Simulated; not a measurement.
Ta: single-point calculation (part 1 of 2)

Ta (P4₂/mnm, 30 atoms in the cell), computed with DFT PBE, scalar-relativistic, plane waves, PAW, no spin polarisation.

The structure derives from a Materials Project entry. It belongs to a series of runs on one base structure; here: structure listed in a database for this formula (P4_2/mnm, No. 136). Figures and captions count atoms from 1; the log counts them from 0 in places.

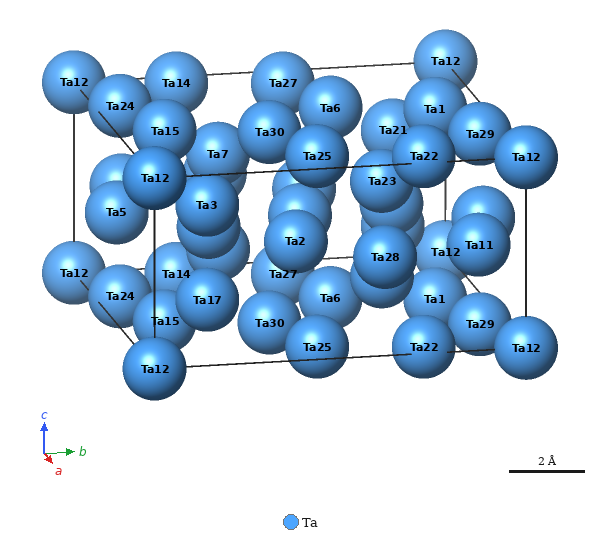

Fig. 1: The structure as given in the input (spheres-only view of the cell of the calculation, seen slightly off an axis; atoms are numbered from 1 in the order of the input).

**Key numbers**

```json
{"quantity": "outcome", "value": "converged"}
{"quantity": "space group (tolerance 0.01 Å)", "value": "P4₂/mnm (136)"}
{"quantity": "electrons treated", "value": "390"}
{"quantity": "free energy", "value": "−297967.4982 eV"}
{"quantity": "Fermi energy", "value": "18.181 eV"}
{"quantity": "gap on the k-point mesh", "value": "none (metallic)"}
{"quantity": "pressure", "value": "2.40 GPa"}
{"quantity": "largest force (length of the vector)", "value": "0.093 eV/Å"}
{"quantity": "hardware", "value": "4 threads of an x86-64 CPU, shared host"}
{"quantity": "wall time", "value": "20 s (CPU time 74 s)"}
{"quantity": "peak memory", "value": "3 GiB"}
```

**Notes**

Spin–orbit coupling is left out, which matters for Ta.

**Input file**
```yaml
crystal:
  lattice:
    - [10.224406015, 0.0, 0.0]
    - [0.0, 10.224406015, 0.0]
    - [0.0, 0.0, 5.3030315]
  atoms:
    - { symbol: Ta, position: [0.46547238, 0.87178958, 0.0] }
    - { symbol: Ta, position: [0.76067788, 0.43243926, 0.5] }
    - { symbol: Ta, position: [0.81879461, 0.18120539, 0.74932861] }
    - { symbol: Ta, position: [0.62821042, 0.96547238, 0.5] }
    - { symbol: Ta, position: [0.37178958, 0.03452762, 0.5] }
    - { symbol: Ta, position: [0.39496512, 0.60503488, 0.0] }
    - { symbol: Ta, position: [0.31879461, 0.31879461, 0.75067139] }
    - { symbol: Ta, position: [0.68120539, 0.68120539, 0.24932861] }
    - { symbol: Ta, position: [0.23932212, 0.56756074, 0.5] }
    - { symbol: Ta, position: [0.43243926, 0.76067788, 0.5] }
    - { symbol: Ta, position: [0.89496512, 0.89496512, 0.5] }
    - { symbol: Ta, position: [0.0, 0.0, 0.0] }
    - { symbol: Ta, position: [0.03452762, 0.37178958, 0.5] }
    - { symbol: Ta, position: [0.06756074, 0.26067788, 0.0] }
    - { symbol: Ta, position: [0.53452762, 0.12821042, 0.0] }
    - { symbol: Ta, position: [0.10503488, 0.10503488, 0.5] }
    - { symbol: Ta, position: [0.81879461, 0.18120539, 0.25067139] }
    - { symbol: Ta, position: [0.18120539, 0.81879461, 0.25067139] }
    - { symbol: Ta, position: [0.5, 0.5, 0.5] }
    - { symbol: Ta, position: [0.31879461, 0.31879461, 0.24932861] }
    - { symbol: Ta, position: [0.18120539, 0.81879461, 0.74932861] }
    - { symbol: Ta, position: [0.93243926, 0.73932212, 0.0] }
    - { symbol: Ta, position: [0.68120539, 0.68120539, 0.75067139] }
    - { symbol: Ta, position: [0.26067788, 0.06756074, 0.0] }
    - { symbol: Ta, position: [0.87178958, 0.46547238, 0.0] }
    - { symbol: Ta, position: [0.56756074, 0.23932212, 0.5] }
    - { symbol: Ta, position: [0.12821042, 0.53452762, 0.0] }
    - { symbol: Ta, position: [0.96547238, 0.62821042, 0.5] }
    - { symbol: Ta, position: [0.73932212, 0.93243926, 0.0] }
    - { symbol: Ta, position: [0.60503488, 0.39496512, 0.0] }
basis:
  ecutwfc: 420
kpoints:
  mp_grid: { grid: [2, 2, 4] }
hamiltonian:
  xc: pbe
scf:
  occupations: { method: gaussian, width: 0.1 }
  lower_state_search: "off"
output:
  forces: true
  stress: true
  eigenvalues: true
```

**Output**
```
Engine: dft, x86_64-unknown-linux-gnu
Pseudopotentials: kind: paw
Pseudopotential: Ta, paw, valence charge 13, recommended cutoff 420 eV (normal), Ta.paw
Functional definition: PBE
  parameter kappa = 0.804
  parameter beta = 0.06672455060314922
  exchange = pbe_x(kappa = kappa, mu = beta*pi^2/3)
  correlation = pbe_c(beta = beta)
Crystal: 30 atoms, lattice volume = 554.371 Å³
Basis set: ecut = 420 eV, 10813 PW (Γ), exchange–correlation on 144×144×72 points (8 copies of the dense FFT grid, shifted against one another)
Bands: 234, of which v1, the nominal top of the filled ones, is band 195 counted from 1 (194 counted from 0)
Symmetry: 16 space group operations
Space group: P42/mnm (ITA 136), of the structure as read, at distance tolerance 8.2e-5 Å
k-points: 9 of 16
Non-local potential: Ta, projectors of the file, l = 0: 3, l = 1: 2, l = 2: 2, l = 3: 1
PAW form: soft (Blöchl's): semilocal exchange-correlation on the pseudo side does not see the compensation charge
PAW one-centre angular grid: Ta, 590 points (default); XC on 64 Gauss nodes
Initial density: superposition of atomic densities (neutral atoms: chi_scale 0, normalization atom), corrected by the library's trained network
Initial wavefunctions: pseudopotential atomic-orbital guess
Functional: x = pbe(κ = 0.804, μ = 0.2195149727645171), c = pbe(β = 0.06672455060314922)
SCF iter   1: F=—  HF=-297967.513619 eV  |F-HF|=—  |Δ(HF+E_count)|=         —  Δρ=4.59e-3  dr2=1.27e-1  ethr=1.77e-3  ⟨swp⟩=6.0  Hψ=8529  notcnv=0
preconditioner: auto → Kerker (q_TF=auto, 2.573 Å⁻¹)  [metal: Δε(μ)=0.008 eV  Ē_g=3.928 eV  σ=0.100 eV  W_gap=0.05  n_scr=164 (ndim 8)  ℏωp=19.3 eV  f_vac=0.000  D(μ)=21.82/eV (n_scr^D=168)]
SCF iter   2: F=—  HF=-297967.500445 eV  |F-HF|=—  |Δ(HF+E_count)|=   1.32e-2  Δρ=2.73e-3  dr2=3.17e-2  ethr=3.26e-5  ⟨swp⟩=1.9  Hψ=2582  notcnv=0
SCF iter   3: F=—  HF=-297967.497700 eV  |F-HF|=—  |Δ(HF+E_count)|=   2.74e-3  Δρ=5.78e-4  dr2=3.26e-3  ethr=8.14e-6  ⟨swp⟩=2.0  Hψ=2465  notcnv=0
SCF iter   4: F=—  HF=-297967.497354 eV  |F-HF|=—  |Δ(HF+E_count)|=   3.46e-4  Δρ=1.34e-4  dr2=1.60e-4  ethr=8.36e-7  ⟨swp⟩=2.0  Hψ=2470  notcnv=0
SCF iter   5: F=—  HF=-297967.497326 eV  |F-HF|=—  |Δ(HF+E_count)|=   2.82e-5  Δρ=4.89e-5  dr2=1.91e-5  ethr=4.11e-8  ⟨swp⟩=2.0  Hψ=2542  notcnv=0
SCF iter   6: F=—  HF=-297967.498198 eV  |F-HF|=—  |Δ(HF+E_count)|=   8.72e-4  Δρ=1.05e-5  dr2=6.83e-7  ethr=4.90e-9  ⟨swp⟩=2.0  Hψ=2497  notcnv=0
SCF iter   7: F=-297967.498198 eV  HF=-297967.498198 eV  |F-HF|=3.27e-8  |Δ(HF+E_count)|=   6.25e-8  Δρ=2.65e-6  dr2=5.64e-8  ethr=2.56e-11  ⟨swp⟩=9.9  Hψ=8370  notcnv=0
SCF 1 converged in 7 iterations: F = -297967.498198 eV  dr2 = 5.64e-8
  greatest PAW one-centre occupation: 1.000 electrons in one spin orbital (limit 2), on the Ta atom at site 18 (counted from 0), in its partial waves of l = 0
SCF converged after 7 iterations
Free energy (F): -297967.498198 eV
Harris-Foulkes:  -297967.498198 eV  (|F-HF|=3.27e-8)
Internal energy: -297967.385433 eV  (E = F + TS)
E sigma→0 (E₀):  -297967.441816 eV
Entropy (-TS):   -0.112764 eV (-3.759 meV/atom)
Fermi energy:    18.181413 eV
--- Per-component energies (eV) ---
  E_band       = -3341.135428
  E_kinetic    = 10959.272333
  E_local      = -17091.816969  (includes V_loc(G=0)·N_el)
  E_nonlocal   = 434.615354
  E_hartree    = 5928.112010
  E_xc         = -6549.682182
  E_vxc        = -6115.607694  (∫ρ·V_xc dr)
  E_paw        = -251895.156121  (= ΣΔE_a)
  E_vpaw       = -3383.822724  (= ΣTr[D̂ρ^β])
  E_aug_tail   = 0.004549  (compensation charges beyond the density's cutoff)
  E_ewald      = -39752.734407
  E_smearing   = -0.112764  (= −TS)
  E_closure    = 0.000000  (closes the sum)
  Σ components = -297967.498198   (vs F -297967.498198, Δ=0.00e0)
--- Forces (eV/Å), atoms counted from 1 ---
  atom   1  Ta    -0.01950040    -0.09084622     0.00000000
  atom   2  Ta    -0.01594074     0.03211573     0.00000000
  atom   3  Ta    -0.02021888     0.02021888     0.02454572
  atom   4  Ta     0.09084622    -0.01950040     0.00000000
  atom   5  Ta    -0.09084622     0.01950040     0.00000000
  atom   6  Ta    -0.01397599     0.01397599     0.00000000
  atom   7  Ta    -0.02021888    -0.02021888    -0.02454572
  atom   8  Ta     0.02021888     0.02021888     0.02454572
  atom   9  Ta     0.01594074    -0.03211573     0.00000000
  atom  10  Ta     0.03211573    -0.01594074     0.00000000
  atom  11  Ta    -0.01397599    -0.01397599     0.00000000
  atom  12  Ta     0.00000000    -0.00000000     0.00000000
  atom  13  Ta     0.01950040    -0.09084622     0.00000000
  atom  14  Ta    -0.03211573    -0.01594074     0.00000000
  atom  15  Ta     0.01950040     0.09084622     0.00000000
  atom  16  Ta     0.01397599     0.01397599     0.00000000
  atom  17  Ta    -0.02021888     0.02021888    -0.02454572
  atom  18  Ta     0.02021888    -0.02021888    -0.02454572
  atom  19  Ta     0.00000000     0.00000000     0.00000000
  atom  20  Ta    -0.02021888    -0.02021888     0.02454572
  atom  21  Ta     0.02021888    -0.02021888     0.02454572
  atom  22  Ta     0.03211573     0.01594074     0.00000000
  atom  23  Ta     0.02021888     0.02021888    -0.02454572
  atom  24  Ta    -0.01594074    -0.03211573     0.00000000
  atom  25  Ta    -0.09084622    -0.01950040     0.00000000
  atom  26  Ta    -0.03211573     0.01594074     0.00000000
  atom  27  Ta     0.09084622     0.01950040     0.00000000
  atom  28  Ta    -0.01950040     0.09084622     0.00000000
  atom  29  Ta     0.01594074     0.03211573     0.00000000
  atom  30  Ta     0.01397599    -0.01397599     0.00000000
  max |Σ_I F_I| component: 1.04e-17 eV/Å
--- Stress (GPa, compression-positive) ---
        2.337153       0.000000       0.000000
        0.000000       2.337153       0.000000
        0.000000       0.000000       2.514102
  P = ⅓ Tr σ = 2.3961 GPa (23.961 kbar)
--- Band table (eV; the first three rows and the last of 9) ---
  k-point 0: bands = ["-49.2536", "-49.2521", "-49.2401", "-49.2401", "-49.1184", "-49.1156", "-49.0914", "-49.0887", "-49.0816", "-49.0816", "-49.0772", "-49.0760", "-49.0535", "-49.0535", "-49.0499", "-49.0499", "-48.9509", "-48.9509", "-48.9509", "-48.9509", "-48.8997", "-48.8860", "-48.8856", "-48.8856", "-48.8552", "-48.8521", "-48.8521", "-48.8478", "-48.7329", "-48.7325", "-16.4484", "-16.4310", "-16.4310", "-16.3665", "-16.1822", "-16.1417", "-16.1165", "-16.1124", "-16.1124", "-16.0763",
      "-16.0610", "-16.0610", "-16.0345", "-16.0016", "-15.9943", "-15.9868", "-15.9331", "-15.9331", "-15.8818", "-15.8705", "-15.8682", "-15.8682", "-15.7880", "-15.7775", "-15.7775", "-15.7699", "-15.7635", "-15.7635", "-15.7355", "-15.7216", "-15.7216", "-15.6869", "-15.6621", "-15.6621", "-15.6345", "-15.6253", "-15.6208", "-15.6208", "-15.6150", "-15.6140", "-15.6075", "-15.5829", "-15.5702", "-15.5702", "-15.5424", "-15.5302", "-15.5007", "-15.5007", "-15.4921", "-15.4723",
      "-15.4450", "-15.4430", "-15.4430", "-15.4369", "-15.4349", "-15.4324", "-15.4037", "-15.4037", "-15.3489", "-15.3309", "-15.2734", "-15.2734", "-15.2611", "-15.2611", "-15.2395", "-15.2041", "-15.1939", "-15.1905", "-15.1905", "-15.1882", "-15.1813", "-15.1781", "-15.1768", "-15.1768", "-15.1520", "-15.1493", "-15.1493", "-15.1394", "-15.1344", "-15.1344", "-15.1340", "-15.0902", "-14.9736", "-14.9736", "-14.9247", "-14.9247", "-14.8336", "-14.8310", "-14.8310", "-14.8175",
      "10.2998", "12.2813", "12.2813", "12.2909", "12.3001", "13.4959", "13.5261", "13.6120", "13.6120", "13.8965", "14.1255", "14.1560", "14.3817", "14.3817", "14.5457", "14.5680", "14.7750", "14.7750", "14.8833", "14.9267", "14.9903", "14.9903", "15.5475", "15.7818", "15.8238", "15.8238", "15.8423", "15.9312", "15.9312", "15.9609", "15.9609", "15.9697", "16.1937", "16.2332", "16.2607", "16.3134", "16.3134", "16.3436", "16.3436", "16.5005",
      "16.5779", "16.5779", "16.6147", "16.6725", "16.7111", "16.8326", "16.8669", "16.8909", "16.8909", "16.9257", "16.9540", "16.9672", "17.0761", "17.1021", "17.1021", "17.1243", "17.1533", "17.1533", "17.2451", "17.3095", "17.3630", "17.4145", "17.5234", "17.5360", "17.5360", "17.6116", "17.6116", "17.7610", "17.9709", "17.9824", "17.9824", "18.0469", "18.0481", "18.1559", "18.1559", "18.2167", "18.2746", "18.3669", "18.5334", "18.5745",
      "18.5745", "18.7195", "18.7195", "18.7675", "18.8948", "18.9505", "19.2669", "19.3512", "19.3721", "19.3721", "19.5948", "19.7901", "19.8129", "19.8129", "19.9138", "20.1044", "20.1044", "20.2059", "20.2882", "20.2882", "20.2946", "20.2992", "20.4264", "20.4264", "20.4799", "20.8734", "20.8734", "21.0145", "21.0418", "21.1116", "21.1116", "21.2939", "21.4046", "21.4942"]
```
